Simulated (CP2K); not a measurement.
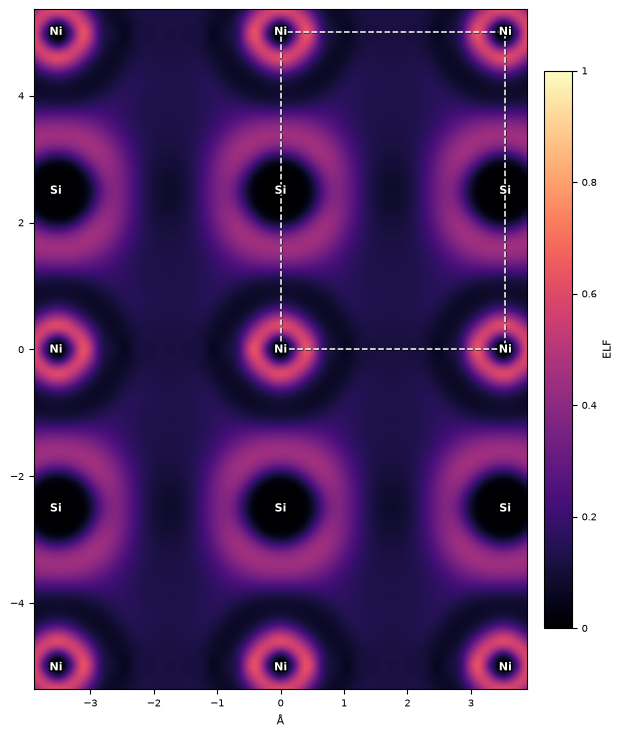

Figure. SiNi3. Electron localisation function of the up spins on the (110) plane of the conventional cell.

Space group Pm-3m; computed pressure about −6 GPa in this cell; spin-polarised, but the moments vanished.

Computed with Kohn-Sham DFT of a periodic cell, PBE, GTH-PBE with UZH-TZVP basis (short-range sets on d metals) in CP2K 2026.2.

What does the map show?

Atoms in the plane: Ni and Si.
Si–Ni (2.50 Å): the ELF is about 0.25 at the midpoint.
The features right at Ni lie inside the core regions, where the map follows smoothed inner orbitals and isn't to be read closely.

Cost: the PBE single point behind this (4 atoms in its input) needed 2.8 min (wall time) on 2 MPI ranks of Intel Xeon Platinum 8488C (Sapphire Rapids). The host was shared, so the time is rough.
